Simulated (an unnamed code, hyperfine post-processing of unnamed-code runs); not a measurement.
# NaCrO2: isotropic lines and sites in a paramagnetic 23Na spectrum

Calculated values: DFT, PBEsol+U, plane-wave PAW, default files (PAW set soft_2), collinear spin, scalar-relativistic (unnamed code), contact and point-dipole shifts scaled to 298 K with Θ = 0 K (a pure Curie law); spin-only moments, above the ordering temperature.

```cif
data_structure
_symmetry_space_group_name_H-M 'P 1'
_symmetry_Int_Tables_number 1
_cell_length_a 5.9816
_cell_length_b 2.9908
_cell_length_c 5.5306
_cell_angle_alpha 74.313
_cell_angle_beta 74.313
_cell_angle_gamma 60.000
_cell_volume 81.40
loop_
_atom_site_label
_atom_site_type_symbol
_atom_site_fract_x
_atom_site_fract_y
_atom_site_fract_z
_atom_site_occupancy
Cr1 Cr 0.00000 0.00000 0.00000 1
Cr2 Cr 0.50000 0.00000 0.00000 1
Na3 Na 0.25000 0.50000 0.50000 1
Na4 Na 0.75000 0.50000 0.50000 1
O5 O 0.13376 0.26752 0.19744 1
O6 O 0.63376 0.26752 0.19744 1
O7 O 0.36624 0.73248 0.80256 1
O8 O 0.86624 0.73248 0.80256 1
```

23Na MAS at 4.7 T (53.0 MHz), 20 kHz, 298 K; contact and dipolar shift alone, no orbital or quadrupolar part; lines under 1.5 % of the strongest are left out. NMR lines, with heights relative to the strongest:

| position (ppm) | intensity |
| --- | --- |
| -972.1 | 4.6 |
| -594.5 | 27 |
| -216.9 | 100 |
| 160.8 | 93 |
| 538.4 | 50 |
| 916.0 | 11 |
| 1293.6 | 54 |
| 1671.2 | 34 |
| 2048.9 | 26 |
| 2426.5 | 10 |
| 2804.1 | 3.3 |

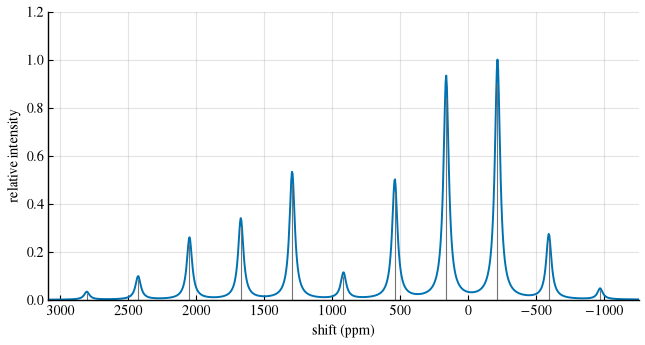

The NMR spectrum, broadened with Lorentzians of width 47 ppm; bars mark the lines.

Q: Find the isotropic shifts among the lines and assign them to the Na sites.

Sidebands are spaced by 378 ppm (the spinning rate over the resonance of 53.0 MHz). An isotropic line need not be the tallest: it is the area-weighted centre of its own family of sidebands, and the one that stays put when the rate is changed. Isotropic shifts: 538 ppm for atom 3 and the 1 atom equivalent to it (12 Cr through links of 92° (12) and 168° (6)), reduced anisotropy 1947 ppm.

Run time: 31 s on 4 threads of Arm Neoverse V1, shared host (unnamed code, SCF and fields at the nuclei, PBEsol+U, spin-polarised, NaCrO2, 8 atoms, k-mesh 8×8×8, cutoff 420 eV).

[Logs are printed without paths, hosts, clocks, repeated set-up lines and the standing remarks that a program may print on its own settings, such as how far it seeks lower states.]

[Hosts, paths, dates, database ids (printed as entryN), source tags and the programs' standing remarks are cut or masked in the printed files.]
